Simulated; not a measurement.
**Formation energy and levels of the vacancy V_O (site 2) in SnO2 (P4_2/mnm)**

Wanted: the transition levels of a vacancy in SnO2 (P4_2/mnm), from a cell of 54 host atoms with 1 O taken out.

Program: an electronic-structure code. Level of theory: place-levels on r2SCAN runs: charge-transition levels and formation energies with image-charge correction and potential alignment at the atomic sites; PAW set soft_1. Results are calculated unless marked as measured.

Experimental background.

For SnO2, rutile (undoped SnO2, value from earlier experiment), “Tunable Transparent Conductors Based on SnO2: Theoretical and Experimental Studies of Codoping” (2024, pmc:11656248) quotes earlier work: band gap (band gap of undoped SnO2, quoted experimental value) about 3.6 eV [Literature value quoted in passing in the theory part as a benchmark; sample form …].

This is a report of a sequence of runs, with most program output left out.

### 1. The structure

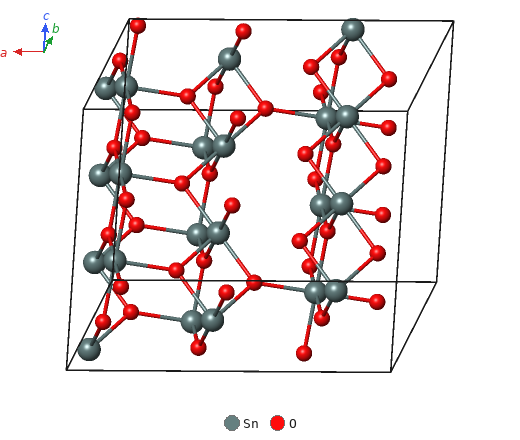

The cell as given, from a free direction (tin teal, oxygen red). Some periodic images of atoms are drawn too.

The cell holds 53 atoms: 18 Sn and 35 O. Its edges and angles: a = 10.639 Å, b = 6.728 Å, c = 9.602 Å, α = 90.0°, β = 90.0°, γ = 108.4°. It derives from SnO2 (space group P4_2/mnm). Nearest the centre at fractional (0.537, 0.769, 0.667): Sn41 at 2.06 Å, Sn21 at 2.07 Å, Sn39 at 2.07 Å, O53 at 2.61 Å, O27 at 2.92 Å, O45 at 2.92 Å, O30 at 2.92 Å, O48 at 2.92 Å.

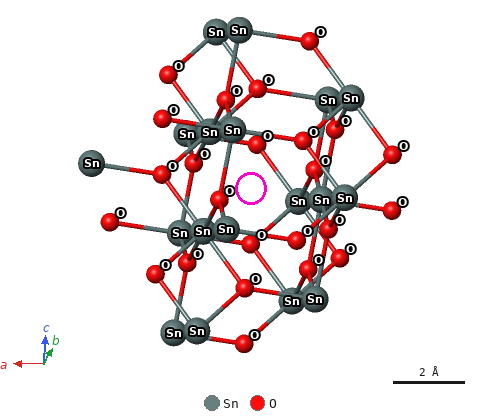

The atoms within 5 Å of the centre. A ring marks the centre wherever it is empty.

The host's dielectric constants go in as inputs: (4.60, 4.60, 4.91) for the electrons alone, (13.48, 13.48, 10.42) with the ions, from a response run on this crystal (DFPT, PBEsol) at that run's own cell.

The cell's shortest repeat is 6.7 Å.

### 2. The runs of each charge state

Levels follow from differences of total energies between charge states, each relaxed by itself.

Each atom starts 0.05 Å or so off its site in a random direction: a symmetric start keeps its symmetry, and would miss off-centre moves and Jahn–Teller distortions. Forces are taken at one point at (¼, ¼, ¼). The cell holds 1 electron more than the neutral one, with a uniform background that keeps it neutral on the whole. The electron count is odd, so at least one spin is unpaired; this run locks the moment at 1 μB.

The sampling was tested on the host first: at the k-points planned (1x1x1 shifted 0.25 0.25 0.25) its energy lies -0.001 eV an atom from the dense-mesh value, under the bound of 0.02 eV set for this test; that bounds the host's error, not the defect's.

One state's input; the others differ in charge, spin, start and seed, and in occupations where the table says so.

The input, qm1_M1.relax/input.yaml:

```yaml
crystal:
  lattice:
    - [9.51550307, 4.75775154, 0.0]
    - [-4.75775154, 4.75775154, 0.0]
    - [0.0, 0.0, 9.60204439]
  atoms:
    - { symbol: Sn, position: [0.0, 0.5, 0.16666667] }
    - { symbol: Sn, position: [0.33333333, 0.16666667, 0.16666667] }
[... 2 atom lines left out ...]
    - { symbol: Sn, position: [0.33333333, 0.66666667, 0.0] }
[... 8 atom lines left out ...]
    - { symbol: O, position: [0.53729518, 0.76864759, 0.0] }
[... 3 atom lines left out ...]
    - { symbol: O, position: [0.79603816, 0.89801908, 0.0] }
[... 2 atom lines left out ...]
    - { symbol: Sn, position: [0.66666667, 0.83333333, 0.5] }
[... 1 atom line left out ...]
    - { symbol: Sn, position: [0.33333333, 0.66666667, 0.33333333] }
[... 2 atom lines left out ...]
    - { symbol: O, position: [0.33333333, 0.47260943, 0.5] }
    - { symbol: O, position: [0.66666667, 0.1392761, 0.5] }
[... 1 atom line left out ...]
    - { symbol: O, position: [0.33333333, 0.8607239, 0.5] }
    - { symbol: O, position: [0.66666667, 0.52739057, 0.5] }
[... 1 atom line left out ...]
    - { symbol: O, position: [0.53729518, 0.76864759, 0.33333333] }
[... 6 atom lines left out ...]
    - { symbol: Sn, position: [0.66666667, 0.83333333, 0.83333333] }
[... 1 atom line left out ...]
    - { symbol: Sn, position: [0.33333333, 0.66666667, 0.66666667] }
    - { symbol: Sn, position: [0.66666667, 0.33333333, 0.66666667] }
[... 1 atom line left out ...]
    - { symbol: O, position: [0.33333333, 0.47260943, 0.83333333] }
    - { symbol: O, position: [0.66666667, 0.1392761, 0.83333333] }
[... 1 atom line left out ...]
    - { symbol: O, position: [0.33333333, 0.8607239, 0.83333333] }
    - { symbol: O, position: [0.66666667, 0.52739057, 0.83333333] }
[... 2 atom lines left out ...]
    - { symbol: O, position: [0.12937149, 0.56468574, 0.66666667] }
    - { symbol: O, position: [0.46270482, 0.23135241, 0.66666667] }
    - { symbol: O, position: [0.79603816, 0.89801908, 0.66666667] }
  host:
    repeats: [1, 1, 3]
    atoms:
      - { symbol: Sn, position: [0.0, 0.5, 0.5] }
      - { symbol: Sn, position: [0.33333333, 0.16666667, 0.5] }
      # ... 16 more atoms of the perfect host
total_charge: -1
basis:
  ecutwfc: 500
  xc_grid: 2
hamiltonian:
  xc: r2scan
  pseudopotentials: { kind: paw, paw: { folder: soft_1 } }
kpoints:
  mp_grid: { grid: [1, 1, 1], shift: [0.25, 0.25, 0.25] }
magnetization:
  spin_polarized: true
  initial_magnetization: 1
  spin_locking: { lock_magnetization: hard }
scf:
  occupations: { method: fixed }
  max_iter: 60
output:
  forces: true
  charged_corrections:
    epsilon: [4.6, 4.6, 4.91]
    static_epsilon: [13.48, 13.48, 10.42]
    defect_position: [0.537295, 0.768648, 0.666667]
relax:
  f_tol: 0.02
  max_steps: 80
  random_displacement: { amplitude: 0.05, seed: 2971 }
checkpoint:
  write: "../qm1_M1.relax.run"
  compress: false
  write_wavefunctions: true
  write_every: 100000
```

On the command line:

```bash
$ dft run input.yaml --threads 4 --pin off --max-ram 15073MiB --backend cpu --events-out ev --progress --plain --runs-dir out
```

The relaxed structure is kept and the sampling changed to a 2×2×2 shifted mesh.

The run of this state that the levels use, under r2SCAN:

The input, qm1_M1.point/input.yaml:

```yaml
crystal:
  checkpoint: "../qm1_M1.relax.run"
  host: checkpoint
total_charge: -1
basis:
  ecutwfc: 500
  xc_grid: 2
hamiltonian:
  xc: r2scan
  pseudopotentials: { kind: paw, paw: { folder: soft_1 } }
kpoints:
  mp_grid: { grid: [2, 2, 2], shift: [0.5, 0.5, 0.5] }
magnetization:
  spin_polarized: true
  initial_magnetization: 1
  spin_locking: { lock_magnetization: hard }
scf:
  occupations: { method: fermi_dirac, width: 0.01 }
  max_iter: 60
output:
  forces: true
  eigenvalues: true
  charged_corrections:
    epsilon: [4.6, 4.6, 4.91]
    static_epsilon: [13.48, 13.48, 10.42]
    defect_position: [0.537295, 0.768648, 0.666667]
  eigenstates: { localisation: true }
  populations: true
  efg: {}
checkpoint:
  read: "../qm1_M1.relax.run"
  write: "../qm1_M1.point.run"
  compress: false
  write_wavefunctions: false
  write_every: 100000
```

Relaxations under r2SCAN at one point at (¼, ¼, ¼); times on 4 threads of Arm Neoverse V2, shared host:

| charge | moment (μB) | occupations | outcome | steps | largest displacement against the far atoms (Å) | time |
| --- | --- | --- | --- | --- | --- | --- |
| −1 | 1 | fixed | converged | 8 | 0.11 | 4.2 min |
| 0 | 0 | fixed | converged | 5 | 0.07 | 80 s |
| +1 | 1 | fixed | converged | 7 | 0.12 | 3.4 min |
| +2 | 0 | fixed | converged | 6 | 0.25 | 82 s |

Single points under r2SCAN at a 2×2×2 shifted mesh; times on 4 threads of Arm Neoverse V2, shared host:

| charge | moment (μB) | occupations | outcome | time |
| --- | --- | --- | --- | --- |
| −1 | 1 | fermi-dirac | converged | 2.9 min |
| 0 | 0 | fermi-dirac | converged | 77 s |
| +1 | 1 | fermi-dirac | converged | 2.5 min |
| +2 | 0 | fermi-dirac | converged | 66 s |

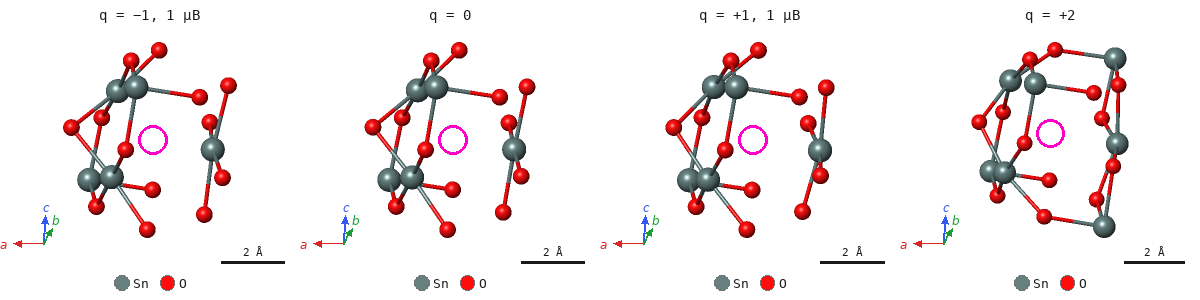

The structures near the centre after relaxation with r2SCAN, by charge. A ring marks the centre wherever it is empty.

Distances (Å) from the ideal centre to the nearest atoms after relaxation with r2SCAN:

| charge | moment (μB) | 1. | 2. | 3. | 4. | 5. | 6. |
| --- | --- | --- | --- | --- | --- | --- | --- |
| −1 | 1 | Sn 1.94 | Sn 1.98 | Sn 2.00 | O 2.67 | O 2.90 | O 2.90 |
| 0 | 0 | Sn 1.99 | Sn 2.00 | Sn 2.00 | O 2.62 | O 2.89 | O 2.90 |
| +1 | 1 | Sn 2.14 | Sn 2.14 | Sn 2.18 | O 2.57 | O 2.85 | O 2.85 |
| +2 | 0 | Sn 2.29 | Sn 2.29 | Sn 2.32 | O 2.46 | O 2.81 | O 2.82 |

### 3. Placing the levels, r2SCAN

A charged cell interacts with its images and the background, and its potential has another zero than the host's. place-levels removes the first by a point-charge model, screened by the static dielectric constant since the ions have relaxed around the charge, and the second by comparing potentials at atoms far from the defect.

The host is a run of the defect-free crystal in the same cutoffs, grids and k-points, so that basis and sampling errors cancel in part in the differences. Its band edges come from a run of the primitive cell that searches the zone for them. The host is run in a cell of 18 atoms on a matching mesh. Chemical potentials are energies per atom of O (O2 molecule), run with the same functional and cutoff.

The input, levels.point.yaml:

```yaml
host:
  run: host.point.run
  levels_from: { run: edges.point.run }
states: [qm1_M1.point.run, q0.point.run, qp1_M1.point.run, qp2.point.run]
geometry_from:
  qm1_M1.point.run: qm1_M1.relax.run
  q0.point.run: q0.relax.run
  qp1_M1.point.run: qp1_M1.relax.run
  qp2.point.run: qp2.relax.run
  host.point.run: host.relax.run
chemical_potentials:
  O:
    energy: -565.989614
    dataset: <sha256 of the dataset>
epsilon: [4.6, 4.6, 4.91]
static_epsilon: [13.48, 13.48, 10.42]
vertical:
  - { from: qm1_M1.point.run, to: qm1_M1.point_neutral.run }
  - { from: qp1_M1.point.run, to: qp1_M1.point_neutral.run }
  - { from: qp2.point.run, to: qp2.point_neutral.run }
```

On the command line:

```bash
$ dft place-levels levels.point.yaml -- --threads 4 --pin off --max-ram 15073MiB
```

Elapsed: 0.46 s, on 4 threads of Arm Neoverse V2, shared host.

Levels between the charges placed, in eV above the valence top:

|  | gap (eV) | (+2/+1) | (+1/0) | (0/−1) |
| --- | --- | --- | --- | --- |
| r2SCAN | 1.80 | 1.44 | 1.54 | 1.96 |

Corrections by state:

| charge | moment (μB) | image terms and alignment (eV) | band filling (eV) | ε used | over the lowest of its charge, as the program ranks them, band filling apart (eV) |
| --- | --- | --- | --- | --- | --- |
| +2 | 0.0 | 0.483 | - | principal values (10.42, 13.48, 13.48) | 0.000 |
| +1 | 1.0 | 0.078 | - | principal values (10.42, 13.48, 13.48) | 0.000 |
| 0 | 0.0 | 0.000 | - | - | 0.000 |
| −1 | 1.0 | 0.184 | -1.309 | principal values (10.42, 13.48, 13.48) | 0.000 |

The charged structures listed were also run neutral, and place-levels reads from each pair, by the potential or the spins, how wide the charge is by which they differ; that can be the carrier of either run.

| charge | rms radius (Å) | spread where it is widest against the cell (Å) | wide from (Å) | reading |
| --- | --- | --- | --- | --- |
| +2 | 3.5 | 2.22 | 1.66 | wide |
| +1 | 2.9 | 1.24 | 1.11 | wide |
| −1 | 4.0 | 2.86 | 1.75 | wide |

The neutral runs of these pairs need not share the spin of the lowest neutral state, and very wide values only mean spread over the cell.

From the program's caveats on the states, each cut to its opening words:

- charge +2: it parts from the run at its places by a charge that spreads by about 2.2 Å along one vector (1.7 Å or more is wide), by its potential at epsilon [4.6, 4.6, [...]
- charge +2: the far atoms show a dipole or second moment of the defect's charge, for which the correction takes or leaves out 0.126 eV: further moments aren't read, and [...]
- charge +2: its displacements don't fall off away from the defect: farther atoms stand 0.06 Å off the host's places
- charge +1 (1 μB): it parts from the run at its places by a charge that spreads by about 1.2 Å along one vector (1.1 Å or more is wide), by its potential at epsilon [4.6, 4.6, [...]
- charge +1 (1 μB): its displacements don't fall off away from the defect: farther atoms stand 0.022 Å off the host's places
- charge +1 (1 μB), −1 (1 μB): flagged: stability check not made
- charge 0: its displacements don't fall off away from the defect: farther atoms stand 0.018 Å off the host's places
- charge −1 (1 μB): it parts from the run at its places by a charge that spreads by about 2.9 Å along one vector (1.7 Å or more is wide), by its potential at epsilon [4.6, 4.6, [...]
- charge −1 (1 μB): a band-filling correction moves a carrier to the host's band edge, which changes its energy by -1.309 eV
- charge −1 (1 μB): its alignment with the host at atomic sites is doubtful: the mean over the far sites moves by -0.0618 eV from their farther parts to their nearer, more than [...]
- charge −1 (1 μB): the host's ions (past the first shell or, of a walk that freed a part, those that it held) aren't shown at rest: they stand up to 0.064 Å off their sites, 0.45 [...]
- charge −1 (1 μB): its displacements don't fall off away from the defect: farther atoms stand 0.026 Å off the host's places

The host's formation energy from the elements is -1.867 eV per atom; it sets how far the chemical potentials can move.

Limit set by the element alone; other compounds of these elements are not counted. Chemical potentials from the elements' reference states: O 0.00 eV, Sn -5.60 eV. Formation energies (O-rich), with the Fermi level at the valence top and at the conduction bottom (gap 1.80 eV):

| charge | at valence top (eV) | at conduction bottom (eV) | correction included (eV) |
| --- | --- | --- | --- |
| +2 | 1.62 | 5.21 | 0.48 |
| +1 | 3.05 | 4.85 | 0.08 |
| 0 | 4.59 | 4.59 | 0.00 |
| −1 | 6.56 | 4.76 | -1.12 |

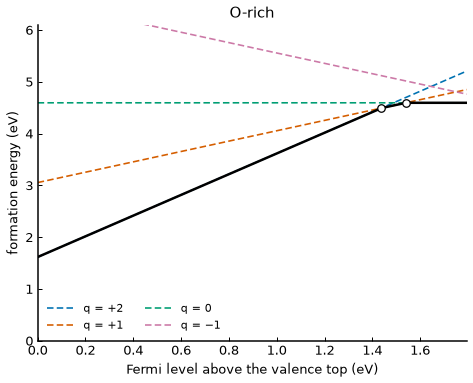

Formation energy against Fermi level; the thick line follows the lowest charge state and circles mark the transition levels.

Limit set by the element alone; other compounds of these elements are not counted. Chemical potentials from the elements' reference states: Sn 0.00 eV, O -2.80 eV. Formation energies (Sn-rich), with the Fermi level at the valence top and at the conduction bottom (gap 1.80 eV):

| charge | at valence top (eV) | at conduction bottom (eV) | correction included (eV) |
| --- | --- | --- | --- |
| +2 | -1.18 | 2.41 | 0.48 |
| +1 | 0.25 | 2.05 | 0.08 |
| 0 | 1.79 | 1.79 | 0.00 |
| −1 | 3.76 | 1.96 | -1.12 |

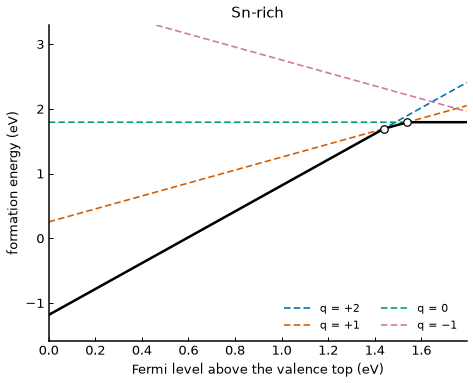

Formation energy against Fermi level; the thick line follows the lowest charge state and circles mark the transition levels.

Charge transition levels, in eV, zero at the valence-band top of the host:

|  | conduction bottom | valence top |
| --- | --- | --- |
| V_O2 | 1.80 | 0.00 |

|  | level | energy (eV) |
| --- | --- | --- |
| V_O2 | (+2/+1) | 1.44 |
| V_O2 | (+1/0) | 1.54 |
| V_O2 | (0/−1) | 1.96 |

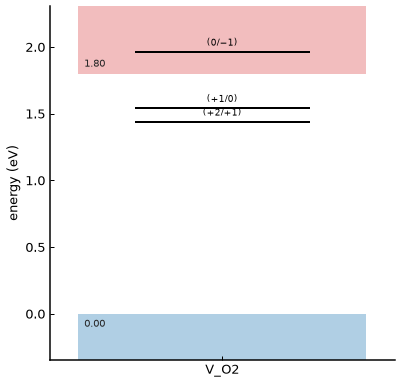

Charge transition levels. Shaded: valence and conduction bands.

### 4. The same at the relaxations' own k-points

The relaxations' own energies give the levels at their sampling, for comparison.

The input, levels.relax_mesh.yaml:

```yaml
host:
  run: host.relax.run
  levels_from: { run: edges.relax.run }
states: [qm1_M1.relax.run, q0.relax.run, qp1_M1.relax.run, qp2.relax.run]
chemical_potentials:
  O:
    energy: -565.989614
    dataset: <sha256 of the dataset>
```

On the command line:

```bash
$ dft place-levels levels.relax_mesh.yaml -- --threads 4 --pin off --max-ram 15073MiB
```

Elapsed: 0.13 s, on 4 threads.

Levels between neighbouring charges, in eV above the valence top:

|  | gap (eV) | (+2/+1) | (+1/0) | (0/−1) |
| --- | --- | --- | --- | --- |
| one point at (¼, ¼, ¼) | 1.80 | 1.47 | 1.57 | 1.94 |
| a 2×2×2 shifted mesh | 1.80 | 1.44 | 1.54 | 1.96 |

Going from one point at (¼, ¼, ¼) to a 2×2×2 shifted mesh moves the levels that carry no band-filling term by up to 0.03 eV and formation energies against the elements by up to 0.06 eV; band-filling terms, which differ between samplings, are in these energies.

### 5. Summary of results

```json
{
  "gap of the host": "1.80 eV (r2SCAN)",
  "level (plus 2/plus 1)": "1.44 eV above the valence top",
  "level (plus 1/0)": "1.54 eV above the valence top",
  "level (0/minus 1)": "1.96 eV above the valence top, past the conduction bottom (3.27 eV above the valence top without the band-filling term)",
  "lowest of the charges placed, just above the valence top (0.02 eV)": "+2",
  "lowest of the charges placed, just below the conduction bottom (0.02 eV)": "0",
  "lowest formation energy at mid-gap of the charges run, O-rich": "3.41 eV",
  "lowest formation energy at mid-gap of the charges run, Sn-rich": "0.61 eV"
}
```

In words: Of the charges placed (−1, 0, +1 and +2), the lowest changes at 1.44 eV (+2/+1) and 1.54 eV (+1/0) above the valence top, in a gap of 1.80 eV. (+2/+1) lies nearer to a band edge than the share of the finite-size correction in it (0.40 eV), and that correction holds for a localised charge alone. Charges above +2 were not placed, so these runs say nothing of levels that involve them. States placed: +2 at 0 μB; +1 at 1 μB; 0 at 0 μB; −1 at 1 μB. Other spin states or structures, where not listed, weren't placed. The program finds carriers beyond a band edge of the host and adds a band-filling term at charge −1 (-1.31 eV); steps to such a charge show no bound level, and a defect level inside a band would be read the same way. Going from one point at (¼, ¼, ¼) to a 2×2×2 shifted mesh moves the levels that carry no band-filling term by up to 0.03 eV and formation energies against the elements by up to 0.06 eV; band-filling terms, which differ between samplings, are in these energies. The program doubts the alignment of potentials for at least one state, a sign that the cell is small. Limits: the images are only 6.7 Å apart; r2SCAN makes the gap too small and tends to spread out bound carriers; where a gas molecule sets a chemical potential or the host's formation energy, its binding is uncorrected; spin–orbit coupling, which can matter with heavy atoms, is left out; force components of up to 0.18 eV/Å remain in a run at the final settings.

Computed beside measured:

| quantity | measured | r2SCAN |
| --- | --- | --- |
| band gap (least gap of the host) (eV) | 3.6 | 1.80 (-1.80 eV) |

Measured values from pmc:11656248 (2024).

How well it matches: The band gap is off by -1.80 eV. Local and semilocal functionals usually give gaps below the measured ones. Spin-orbit coupling, left out here, can change the gap with such heavy elements. Zero-point and thermal motion shift the measured gap.

[Logs are printed without paths, hosts, clocks, repeated set-up lines and the standing remarks that a program may print on its own settings, such as how far it seeks lower states.]

[Hosts, paths, dates, database ids (printed as entryN), source tags and the programs' standing remarks are cut or masked in the printed files.]

[Where a table of states has a column of steps, it counts the stored structures, which are thinned; the runs took as many ionic steps or more.]

[A defect's name tells the site on which it was built; relaxed atoms can leave that site.]

[For some hosts the program warned that the k-mesh of the response run may be too coarse for force constants and the static dielectric constant; such warnings are not shown here.]
